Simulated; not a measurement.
## Functionals, potentials and the resistivity of LuH2 (Fm-3m)

Wanted: the spread of λ and resistivity of LuH2 (Fm-3m) over levels of theory.

Program: an electronic-structure code. Level of theory: DFT PBEsol, scalar-relativistic, plane waves, PAW, in the first sound run; inputs show where later runs differ. Results are calculated unless marked as measured.

The experiments to compare with:

For LuH2 (cold-pressed pellets from as-received and ground powders, nearly identical values), “Percolation-induced resistivity drop in cold-pressed LuH2” (2023, arxiv:2304.00558) gives, by specific heat: Sommerfeld coefficient γ (electronic specific-heat coefficient from C/T vs T^2 below 7 K) 2.1 mJ/(mol K²).

### Step 1. The structure

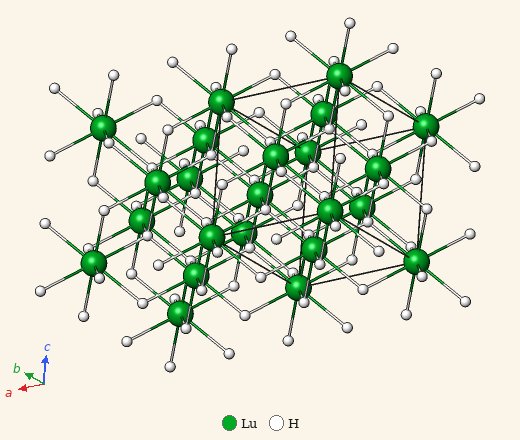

The cell as given, from a free direction (lutetium green, hydrogen white). 2×1×1 cells are drawn. This picture shows the conventional cell, with its axes. Some periodic images of atoms are drawn too.

### Step 2. Relaxation

The structure is brought to rest under this functional.

The input, input.yaml:

```yaml
crystal:
  lattice:
    - [0.0, 2.5165, 2.5165]
    - [2.5165, 0.0, 2.5165]
    - [2.5165, 2.5165, 0.0]
  atoms:
    - { symbol: Lu, position: [0.0, 0.0, 0.0] }
    - { symbol: H, position: [0.25, 0.25, 0.25] }
    - { symbol: H, position: [0.75, 0.75, 0.75] }
kpoints:
  mp_grid: { grid: [10, 10, 10] }
hamiltonian:
  xc: pbesol
scf:
  occupations: { method: gaussian, width: 0.1 }
output:
  forces: true
  stress: true
  eigenvalues: true
relax:
  adjacent_minimum: "off"
  f_tol: 0.005
  max_steps: 80
  cell: { stress_tol: 0.05 }
```

The run is started by

```bash
$ dft run input.yaml --threads 8 --pin off --max-ram 16384MiB --backend cpu --events-out ev --progress --plain --runs-dir out
```

Numbers of over 12 decimals in the logs are rounded to 6 here.

The program printed:

```text
[the first part of the log is left out]
  E_paw        = -7255.891841  (= ΣΔE_a)
  E_vpaw       = 348.515802  (= ΣTr[D̂ρ^β])
  E_aug_tail   = -0.002455  (compensation charges beyond the density's cutoff)
  E_ewald      = -4293.772077
  E_core_change = 1.192168  (= ΣΔE_core)
  E_smearing   = -0.002321  (= −TS)
  E_closure    = -0.000000  (closes the sum)
  Σ components = -14644.950514   (vs F -14644.950514, Δ=0.00e0)
--- Forces (eV/Å), atoms counted from 1 ---
  atom   1  Lu    -0.00000000     0.00000000    -0.00000000
  atom   2  H     -0.00000000    -0.00000000    -0.00000000
  atom   3  H      0.00000000    -0.00000000     0.00000000
  max |Σ_I F_I| component: 7.45e-20 eV/Å
--- Stress (GPa, compression-positive) ---
       -0.029564      -0.000000       0.000000
       -0.000000      -0.029564       0.000000
        0.000000       0.000000      -0.029564
  P = ⅓ Tr σ = -0.0296 GPa (-0.296 kbar)
--- Band table (eV; the first three rows and the last of 47) ---
  k-point 0: bands = ["-42.1594", "-12.6773", "-12.6773", "-12.6773", "4.3298", "8.6781", "9.0284", "9.0284", "9.0284", "9.1069", "9.1069", "9.1069", "13.4841", "15.2117", "15.2117", "15.2117", "18.1855", "18.1855"]
  k-point 1: bands = ["-42.1568", "-12.7298", "-12.6836", "-12.6836", "4.5747", "8.6738", "9.0265", "9.0329", "9.0329", "9.0982", "9.0982", "9.1072", "12.4586", "15.3460", "15.3460", "16.5207", "18.0237", "18.0237"]
  k-point 2: bands = ["-42.1500", "-12.8644", "-12.7001", "-12.7001", "5.2423", "8.6627", "9.0238", "9.0435", "9.0435", "9.0785", "9.0785", "9.1079", "11.2366", "15.5900", "15.5900", "17.8678", "17.8678", "18.3772"]
  k-point 46: bands = ["-42.1233", "-13.0727", "-12.9689", "-12.8549", "8.5950", "8.6919", "9.0231", "9.0324", "9.0352", "9.0673", "9.0703", "9.2724", "9.5658", "12.4666", "15.9722", "20.1265", "20.4698", "20.6515"]
--- Relaxed structure (4 steps of the walk, 3 accepted, 1 SCFs on fresh bases) ---
  F+E_penalty+E_count = -14644.95051360 eV   max|allowed force component| = 3.012e-19 eV/Å   (the final SCF, on the basis selected at the relaxed cell)
  cell:  # Å, volume = 30.4774 Å³
    - [0, 2.479226, 2.479226]
    - [2.479226, 0, 2.479226]
    - [2.479226, 2.479226, 0]
  atoms:
    - { symbol: Lu, position: [0, 0, 0] }
    - { symbol: H, position: [0.25, 0.25, 0.25] }
    - { symbol: H, position: [0.75, 0.75, 0.75] }
```

Wall time 3.4 s (8 threads of Arm Neoverse N1, shared host); peak memory 0.39 GiB.

Step by step:

```csv
step,energy less that of the first step (eV),largest force component (eV/Å),pressure (GPa),volume (Å³)
1,0.0000,0.0000,-4.06,31.87
2,0.0562,0.0000,10.41,27.87
3,-0.0193,0.0000,-0.53,30.64
4,-0.0197,0.0000,-0.01,30.48
5,-0.0185,0.0000,-0.03,30.48
```

The log counts 1 steps on a newly chosen plane-wave basis, not all of them marked here; energy and pressure can jump at such steps. Relaxation step 2 was tried and not accepted.

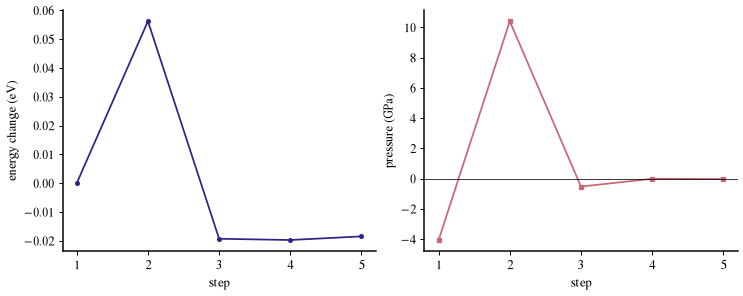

Energy and pressure along the relaxation.

```csv
"conventional cell, symmetrised",before,after,change
a (Å),5.033,4.958,-1.5 %
b (Å),5.033,4.958,-1.5 %
c (Å),5.033,4.958,-1.5 %
volume (Å³/atom),10.62,10.16,-4.4 %
```

Final coordinates:

```xyz
3
Lattice="0.0000 2.4792 2.4792 2.4792 0.0000 2.4792 2.4792 2.4792 0.0000" Properties=species:S:1:pos:R:3 pbc="T T T"
Lu    0.0000    0.0000    0.0000
H     1.2396    1.2396    1.2396
H     3.7188    3.7188    3.7188
```

Numbers from this step:

- pressure: -0.02956 GPa
- volume per atom: 10.16 Å³
- metallic on mesh: yes
- gap on the k-mesh: 0 eV

The largest force is now zero by symmetry and the largest stress component 0.030 GPa.

### Step 3. Relaxing tightly for phonons (LDA, PAW)

The cell is relaxed at this level, with tight thresholds.

This step: DFT LDA, scalar-relativistic, plane waves, PAW.

The input, input.yaml:

```yaml
crystal:
  lattice:
    - [0.0, 2.4792260564, 2.4792260564]
    - [2.4792260564, 0.0, 2.4792260564]
    - [2.4792260564, 2.4792260564, 0.0]
  atoms:
    - { symbol: Lu, position: [0.0, 0.0, 0.0] }
    - { symbol: H, position: [0.25, 0.25, 0.25] }
    - { symbol: H, position: [0.75, 0.75, 0.75] }
kpoints:
  mp_grid: { grid: [10, 10, 10] }
hamiltonian:
  xc: lda
scf:
  occupations: { method: methfessel_paxton, width: 0.2 }
output:
  forces: true
  stress: true
  eigenvalues: true
relax:
  adjacent_minimum: "off"
  f_tol: 0.001
  max_steps: 60
  cell: { stress_tol: 0.01 }
```

The program printed:

```text
[the first part of the log is left out]
  E_paw        = -7137.155570  (= ΣΔE_a)
  E_vpaw       = 343.345435  (= ΣTr[D̂ρ^β])
  E_aug_tail   = -0.002312  (compensation charges beyond the density's cutoff)
  E_ewald      = -4336.337351
  E_core_change = 2.318635  (= ΣΔE_core)
  E_smearing   = 0.000832  (= −TS)
  E_closure    = 0.000000  (closes the sum)
  Σ components = -14526.510993   (vs F -14526.510993, Δ=0.00e0)
[...]
--- Stress (GPa, compression-positive) ---
       -0.004977       0.000000       0.000000
        0.000000      -0.004977       0.000000
        0.000000       0.000000      -0.004977
  P = ⅓ Tr σ = -0.0050 GPa (-0.050 kbar)
--- Band table (eV; the first three rows and the last of 47) ---
[...]
--- Relaxed structure (4 steps of the walk, 3 accepted, 1 SCFs on fresh bases) ---
[...]
cell:  # Å, volume = 29.5887 Å³
    - [0, 2.454890, 2.454890]
    - [2.454890, 0, 2.454890]
    - [2.454890, 2.454890, 0]
  atoms:
    - { symbol: Lu, position: [0, 0, 0] }
    - { symbol: H, position: [0.250000, 0.250000, 0.250000] }
    - { symbol: H, position: [0.75, 0.75, 0.75] }
```

Wall time 3.4 s (8 threads); peak memory 0.39 GiB.

The steps of the relaxation:

```csv
step,energy less that of the first step (eV),largest force component (eV/Å),pressure (GPa),volume (Å³)
1,0.0000,0.0000,-2.94,30.48
2,0.0214,0.0000,6.66,27.96
3,-0.0091,0.0000,-0.24,29.66
4,-0.0092,0.0000,0.01,29.59
5,-0.0084,0.0000,0.00,29.59
```

The log counts 1 steps on a newly chosen plane-wave basis, not all of them marked here; energy and pressure can jump at such steps. Relaxation step 2 was tried and not accepted.

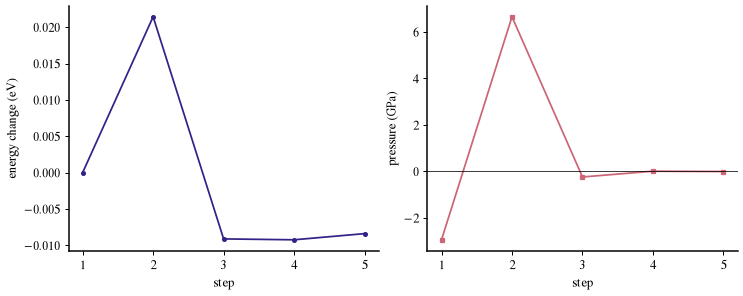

Energy and pressure along the relaxation.

```csv
"conventional cell, symmetrised",before,after,change
a (Å),4.958,4.910,-1.0 %
b (Å),4.958,4.910,-1.0 %
c (Å),4.958,4.910,-1.0 %
volume (Å³/atom),10.16,9.86,-2.9 %
```

Final coordinates:

```xyz
3
Lattice="0.0000 2.4549 2.4549 2.4549 0.0000 2.4549 2.4549 2.4549 0.0000" Properties=species:S:1:pos:R:3 pbc="T T T"
Lu    0.0000    0.0000    0.0000
H     1.2274    1.2274    1.2274
H     3.6823    3.6823    3.6823
```

This step gave:

```yaml
pressure: -0.004977 GPa
volume_per_atom: 9.863 Å³
```

The largest force is now zero by symmetry and the largest stress component 0.0050 GPa, small enough for phonons.

(Part 1 of 5 ends here.)

[Logs are printed without paths, hosts, clocks, repeated set-up lines and the standing remarks that a program may print on its own settings, such as how far it seeks lower states.]

[Hosts, paths, dates, database ids (printed as entryN), source tags and the programs' standing remarks are cut or masked in the printed files.]
